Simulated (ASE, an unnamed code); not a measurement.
# A ladder of settings on fluorite-type SrCl2, displaced supercell (96 atoms), part 2 of 2

One fixed geometry of fluorite-type SrCl2, displaced supercell (96 atoms) is solved on a ladder of settings. A setting counts as converged where the r.m.s. difference of forces stays under 1 % of the r.m.s. force.

unnamed code; Kohn-Sham DFT, PBE, PAW (set soft_2), plane waves.

The cell: 32 Sr and 64 Cl. Sampling is at Γ alone, for a cell whose shortest periodic width is 14 Å.

So far. Step 4 (Cutoff 350 eV): Forces differ from the reference by 0.33 meV/Å r.m.s., 0.11 % of their size, well within a tolerance of 1 %; the energy by +0.69 meV/atom. Step 5 (Functional r2SCAN (500 eV)): Forces differ from the reference by 20 meV/Å r.m.s., 6.7 % of their size; the pressure by -0.68 GPa and the gap by +0.59 eV. It took 1.8 min and 7 cycles; the reference's time can't be set against it, since the two runs asked for unlike analyses.

### Step 6. Dispersion D4

Semilocal functionals miss long-range dispersion, so a term for it is added. Such a term doesn't depend on the density, so the levels stay.

This step: Kohn-Sham DFT, PBE+D4, PAW (set soft_2), plane waves (unnamed code).

The input, input.yaml:

```yaml
crystal:
  lattice:
    - [13.9534, 0.0, 0.0]
    - [0.0, 13.9534, 0.0]
    - [0.0, 0.0, 13.9534]
  atoms:
    [... the 96 atom lines of step 2 ...]
kpoints:
  mp_grid: { grid: [1, 1, 1] }
hamiltonian:
  xc: pbe
  dispersion: d4
scf:
  occupations: { method: fixed }
output:
  forces: true
  stress: true
  populations: true
  dos:
    method: { smearing: { sigma: 0.15 } }
    de: 0.1
    projected: { site_lists: { Cl: [Cl], Sr: [Sr] } }
  eigenvalues: true
```

Started as:

```sh
$ dft run input.yaml --threads 4 --pin off --max-ram 8192MiB --backend cpu --events-out ev --progress --plain --runs-dir out
```

Numbers of over 12 decimals in the logs are rounded to 6 here.

The program printed:

```text
[...]
Crystal: 96 atoms, lattice volume = 2716.690 Å³
Basis set: ecut = 420 eV, 52923 PW (Γ), exchange–correlation on 192×192×192 points (8 copies of the dense FFT grid, shifted against one another)
Bands: 480, of which v1, the nominal top of the filled ones, is band 384 counted from 1 (383 counted from 0)
Symmetry: 1 space group operations
[...]
k-points: 1
[...]
SCF iter   1: F=—  HF=-182758.829310 eV  |F-HF|=—  |Δ(HF+E_count)|=         —  Δρ=4.63e-4  dr2=1.72e-2  ethr=1.77e-3  ⟨swp⟩=6.0  Hψ=2049  notcnv=0  defer=92
[...]
SCF iter   6: F=—  HF=-182758.848401 eV  |F-HF|=—  |Δ(HF+E_count)|=   2.53e-6  Δρ=1.89e-6  dr2=1.38e-7  ethr=2.74e-10  ⟨swp⟩=2.0  Hψ=727  notcnv=0  defer=94
SCF iter   7: F=-182758.848401 eV  HF=-182758.848401 eV  |F-HF|=9.43e-9  |Δ(HF+E_count)|=   1.63e-7  Δρ=5.18e-7  dr2=9.46e-9  ethr=1.30e-11  ⟨swp⟩=25.0  Hψ=3985  notcnv=0
SCF 1 converged in 7 iterations: F = -182758.848401 eV  dr2 = 9.46e-9
[...]
SCF converged after 7 iterations
Free energy (F): -182758.848401 eV
[...]
Internal energy: -182758.848401 eV  (E = F + TS)
E sigma→0 (E₀):  -182758.848401 eV
Fermi energy:    3.394008 eV
[...]
Σ components = -182758.848401   (vs F -182758.848401, Δ=0.00e0)
--- Forces (eV/Å), atoms counted from 1 ---
  atom   1  Sr     0.16492372     0.41327923    -0.42419131
  atom   2  Cl    -0.07597359     0.15174030    -0.13249285
  atom   3  Cl     0.02048002     0.24406849    -0.31042001
  atom   4  Sr     0.03597427    -0.22789613     0.09957564
[...]
atom  96  Cl    -0.42386787     0.39463076     0.57935802
  max |Σ_I F_I| component: 6.52e-6 eV/Å
--- Stress (GPa, compression-positive) ---
        0.387441       0.068187      -0.018927
        0.068187       0.385620       0.033872
       -0.018927       0.033872       0.406745
  P = ⅓ Tr σ = 0.3933 GPa (3.933 kbar)
--- Band table (eV) ---
[...]
--- Löwdin populations: 96 sites ---
  site symbol       q [e]
     0     Sr      8.3481
     1     Cl      7.7319
     2     Cl      7.7281
[...]
95     Cl      7.7298
  spilling = 0.008028 (of n_electrons = 768.000000)
```

It took 45 s on 4 threads of Arm Neoverse V2, shared host; peak memory 3.4 GiB.

Forces differ from the reference by 1.4 meV/Å r.m.s., 0.47 % of their size; the pressure by -1.1 GPa.

### Step 7. All settings compared

Each row is set against the plane-wave reference (Kohn-Sham DFT, PBE, PAW (set soft_2), plane waves; r.m.s. force component 0.304 eV/Å). Energies are set beside the reference only for runs with its functional, potentials and electron count. The program adds a Pulay correction for the finite basis to its stress, so pressure follows the cutoff otherwise than in a code without one. Times are for 4 threads of Arm Neoverse V2, shared host. The reference's time includes ELF and grids, which some other runs skip.

```csv
run,"Δ force, r.m.s. (meV/Å)",share of r.m.s. force (%),Δ energy (meV/atom),Δ pressure (GPa),Δ gap (eV),cycles,time,host memory (GiB)
reference,-,-,-,-,-,7,51 s,3.4
cutoff 500 eV,0.028,0.0092,-0.0545,-4.0e-4,0,7,61 s,4.3
cutoff 350 eV,0.334,0.110,0.687,0.0015,1.0e-4,7,36 s,2.8
functional r2SCAN (500 eV),20.3,6.70,-,-0.678,0.589,7,1.8 min,7.3
dispersion D4,1.43,0.469,-,-1.12,0,7,45 s,3.4
```

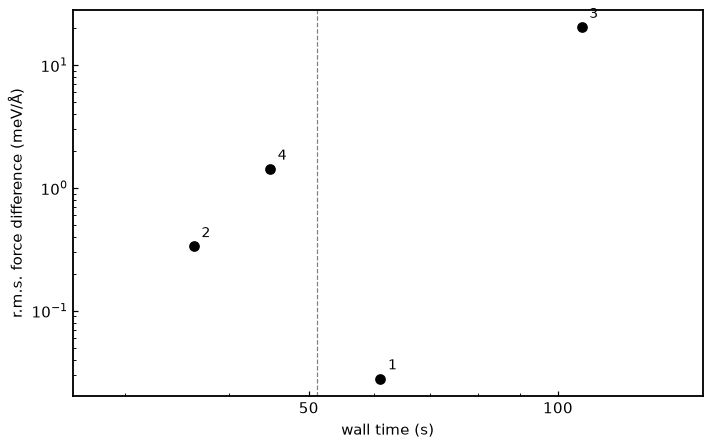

Force difference from the reference against wall time; the dashed line marks the reference's time. Points: 1 cutoff 500 eV; 2 cutoff 350 eV; 3 functional r2SCAN (500 eV); 4 dispersion D4.

### Step 8. The reference in detail

With the settings judged, the reference run is read for its physics.

Length of the force by element:

```csv
element,coordination,atoms,mean length of the force (eV/Å),spread,least,most
Cl,all,64,0.414,0.193,0.0712,0.912
Sr,all,32,0.573,0.290,0.0801,1.35
```

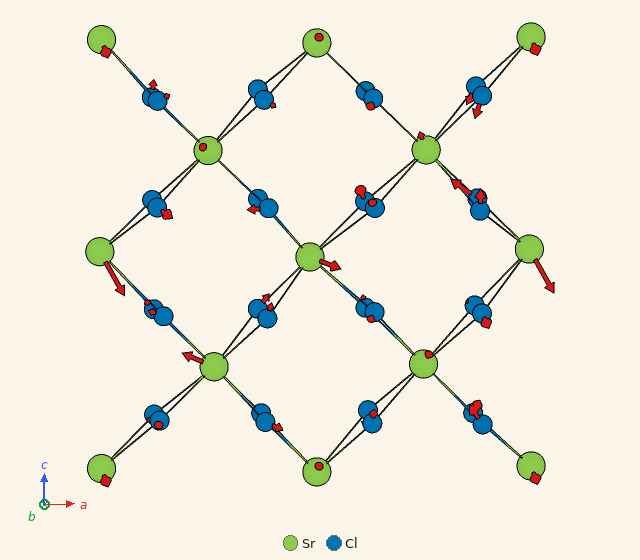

Forces as arrows; the longest in the cell is 1.35 eV/Å. Drawn is a slice 5 Å thick, seen along the normal of the ac plane.

Löwdin charges by element (they lack the spilled electrons, 0.064 e an atom on average):

```csv
element,coordination,atoms,mean charge (e),spread,least,most
Cl,all,64,-0.73,0.0033,-0.741,-0.724
Sr,all,32,1.65,0.0013,1.65,1.66
```

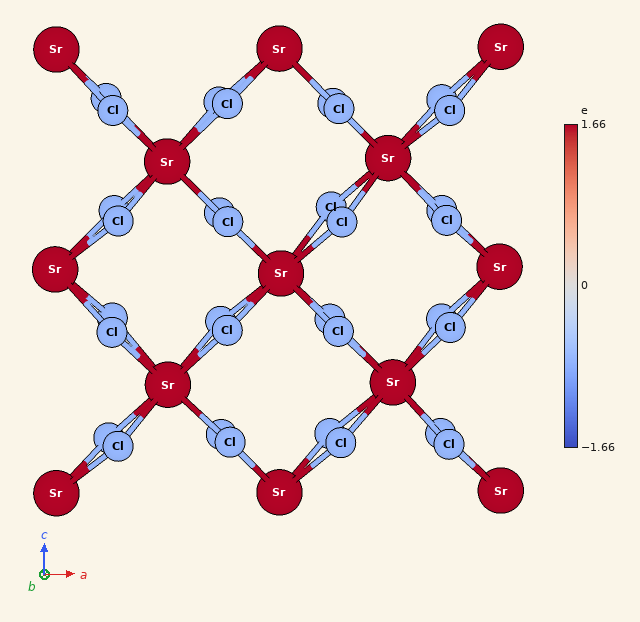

Atoms coloured by Löwdin charge. Drawn is a slice 5 Å thick, seen along the normal of the ac plane.

Density of states as counts of states in windows of 1 eV (from the Fermi level), total and the larger projections:

```csv
from (eV),to (eV),total,Cl p,Cl s,Sr p
-18,-16,0.0,0.0,0.0,0.0
-16,-15,155.2,1.6,8.6,144.1
-15,-14,36.8,0.5,1.0,35.3
-14,-13,53.9,0.1,45.6,5.2
-13,-12,74.1,0.1,67.3,5.3
-12,-4,0.0,0.0,0.0,0.0
-4,-3,5.4,4.7,0.0,0.0
-3,-2,112.7,106.3,0.3,0.8
-2,-1,166.9,160.2,0.6,0.9
-1,0,96.4,94.8,0.0,0.2
0,1,2.5,2.5,0.0,0.0
1,4,0.0,0.0,0.0,0.0
4,5,1.0,0.0,0.2,0.0
```

With fixed occupations the program's Fermi level is the highest filled level; weight inside the gap is the broadening of levels at its edges.

The stored curve holds about 704 of the 768 electrons; the rest, give or take the few that broadening carries across the Fermi level, lie in deeper levels below its range.

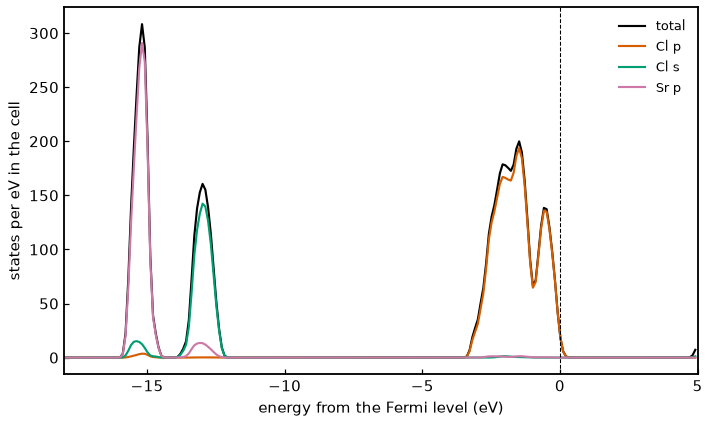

Total and projected density of states, with the broadening of the input.

The levels nearest the highest filled one (over half full), pooled over k-points and spins:

```csv
level less the highest filled one (eV),occupation
-0.223,2
-0.193,2
-0.165,2
-0.135,2
-0.123,2
0,2
5.00,0
5.13,0
5.19,0
5.24,0
5.59,0
5.61,0
```

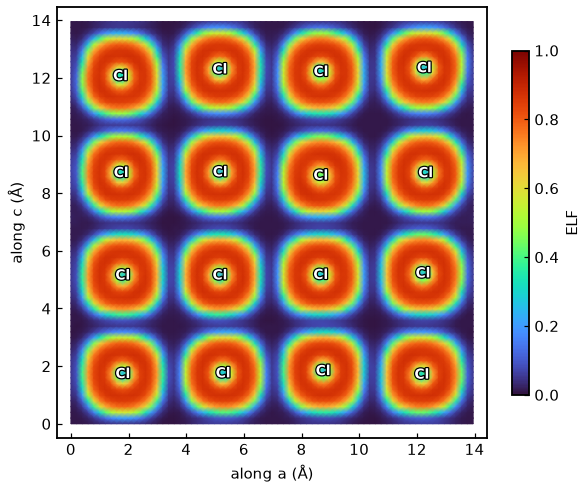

ELF in the ac plane at fractional y = 0.123, with atoms of Cl within 0.2 Å of it. It is the smooth field of the valence electrons, not physical close to the nuclei.

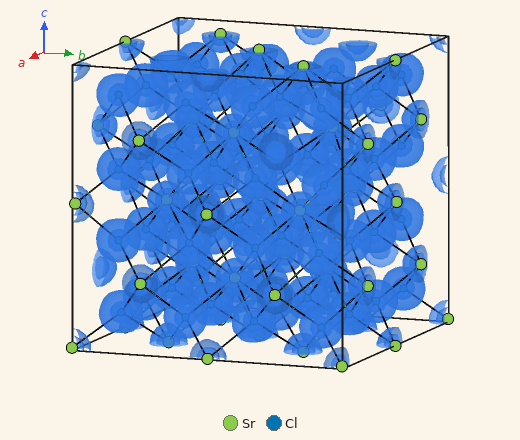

Surface of ELF = 0.81.

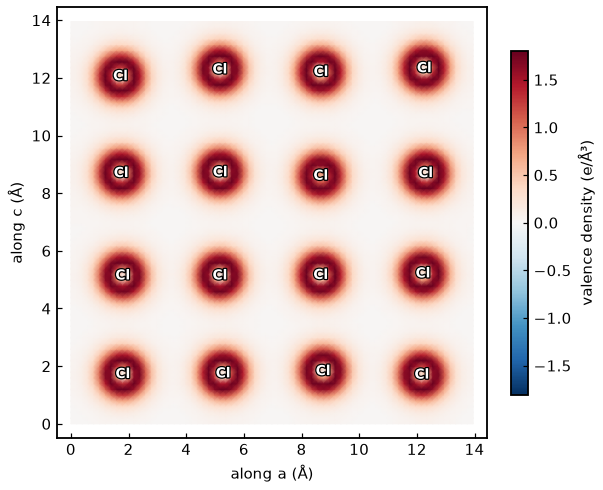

Valence density in the ac plane at fractional y = 0.123, with atoms of Cl within 0.2 Å of it. It is the smooth field of the valence electrons, not physical close to the nuclei.

Mean Löwdin charges: Cl -0.73, Sr +1.65 e (they miss 0.80 % of the electrons, so they add up to more than the cell's charge).

### Step 9. Distances and neighbours

Bonds and neighbours are counted at the geometry of the runs.

Density 3.10 g/cm³, 28.30 Å³ an atom.

Pair distribution functions g(r), in bins of 0.2 Å:

```csv
r (Å),total,Cl-Cl,Cl-Sr,Sr-Sr
2.70,0.15,0.00,0.34,0.00
2.90,2.69,0.00,6.07,0.00
3.10,3.47,0.00,7.79,0.00
3.30,0.90,1.42,0.60,0.00
3.50,2.67,6.00,0.00,0.00
3.70,0.40,0.91,0.00,0.00
3.90,0.00,0.00,0.00,0.00
4.10,0.00,0.00,0.00,0.00
4.30,0.00,0.00,0.00,0.00
4.50,0.00,0.00,0.00,0.00
4.70,0.56,0.77,0.00,1.97
4.90,3.61,5.50,0.00,10.46
5.10,1.36,2.04,0.00,4.03
5.30,0.03,0.02,0.00,0.23
5.50,0.22,0.00,0.50,0.00
5.70,2.94,0.02,6.60,0.00
5.90,2.69,1.24,4.82,0.00
6.10,1.09,2.25,0.20,0.00
6.30,0.08,0.19,0.00,0.00
6.50,0.00,0.00,0.00,0.00
6.70,0.05,0.06,0.00,0.18
6.90,0.80,1.20,0.00,2.38
7.10,0.54,0.80,0.00,1.60
7.30,0.09,0.02,0.18,0.00
7.50,1.48,0.07,3.26,0.00
7.70,2.96,3.29,3.36,0.00
7.90,1.52,3.20,0.21,0.00
```

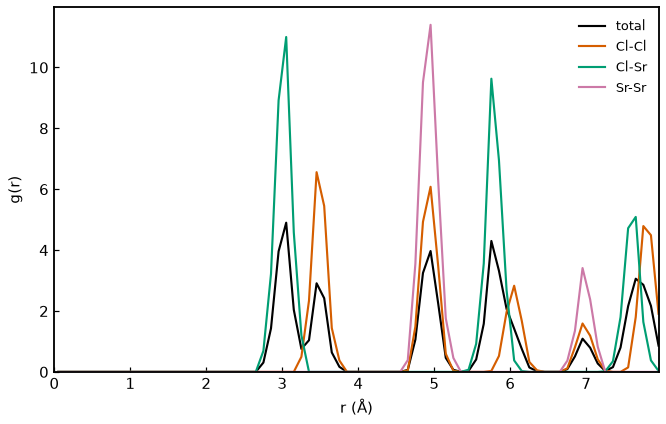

Pair distribution functions.

Bonds by pair of elements; cutoffs follow the first minimum of g(r), held within bounds set by covalent radii, and pairs that aren't listed don't count as bonded:

```csv
pair A-B,cutoff (Å),bonds,mean length (Å),spread (Å),shortest (Å),B about A,A about B
Cl-Sr,3.62,256,3.02,0.103,2.73,4,8
```

How many atoms have how many bonded neighbours:

```csv
element,mean,4,8
Cl,4,64,0
Sr,8,0,32
```

First main peaks of g(r), for some of the pairs, lie near 3.48 Å (Cl-Cl), 3.02 Å (Cl-Sr) and 4.93 Å (Sr-Sr). By these cutoffs all Cl atoms have 4 and all Sr atoms have 8 bonded neighbours.

The surroundings of Sr13, which bears the longest force, nearest first, numbered as they follow in the input and with coordinates relative to it.

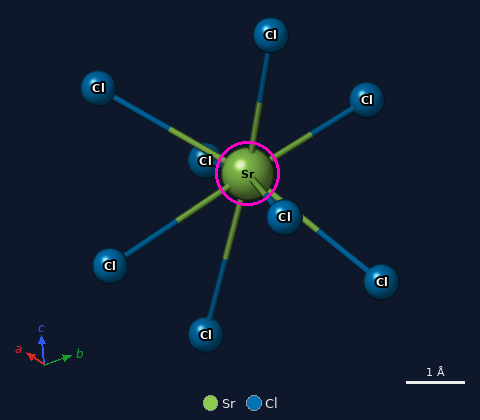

The atoms of the table, within 3.3 Å (arrows a, b, c point along x, y, z); some may hide others; the central atom is ringed.

```csv
atom,x,y,z,distance (Å),bonds,Löwdin charge (e),Fx,Fy,Fz (eV/Å)
Sr13,0.00,0.00,0.00,0.00,8,1.66,0.62,-0.38,-1.13
Cl66,-1.57,1.62,1.52,2.72,4,-0.72,-0.68,0.38,0.47
Cl95,-1.72,-1.77,1.41,2.85,4,-0.73,0.00,-0.16,0.53
Cl14,1.82,1.68,1.52,2.91,4,-0.73,0.18,-0.07,-0.11
Cl45,1.73,-1.89,1.59,3.02,4,-0.73,0.39,0.34,-0.29
Cl56,-1.67,1.58,-1.96,3.02,4,-0.73,-0.07,0.04,0.03
Cl75,-1.68,-2.01,-1.91,3.24,4,-0.73,0.19,0.38,-0.39
Cl12,1.87,1.70,-2.03,3.24,4,-0.73,-0.15,-0.09,0.16
Cl29,1.94,-1.81,-1.95,3.30,4,-0.74,-0.28,-0.02,0.11
```

The column of bonds counts only the pairs Cl-Sr within 3.62 Å; other neighbours, such as metal atoms beside each other in a compound, aren't counted, and periodic images can show an atom twice.

### Step 10. What came out

```json
{
  "free energy per atom": "-1903.5441 eV/atom",
  "density": "3.101 g/cm³",
  "pressure": "1.513 GPa",
  "r.m.s. force component": "0.3036 eV/Å",
  "gap (highest filled to lowest empty level)": "4.995 eV",
  "wall time of the 5 DFT runs": "5 min"
}
```

What this shows: Tightening the reference moves its forces by 0.0092 % with a cutoff of 500 eV, within the tolerance. No finished run tests a denser k-mesh on its own, so convergence there is open. Of the other numerical variants, cutoff 350 eV (0.11 %) stays within 1 % of the reference. Among the changes of functional, dispersion, potentials or spin set against this reference, functional r2SCAN (500 eV) moves the forces most, by 20 meV/Å r.m.s. (6.7 %).

The highest filled and lowest empty levels differ by 5.00 eV at Γ alone; the mesh holds the band edges only if they fold onto it, so the gap at this level can be narrower or closed, while semilocal functionals tend to narrow gaps against experiment. Counting bonds as in the table, all Cl atoms have 4 and all Sr atoms have 8 bonded neighbours.

What to keep in mind: The geometry starts from published positions, was displaced at random and isn't relaxed at this level: its force components are 0.30 eV/Å r.m.s. The pressure of 1.5 GPa belongs to a cell and atoms that aren't relaxed at this level.

[Logs are printed without paths, hosts, clocks, repeated set-up lines and the standing remarks that a program may print on its own settings, such as how far it seeks lower states.]

[Hosts, paths, dates, database ids (printed as entryN), source tags and the programs' standing remarks are cut or masked in the printed files.]
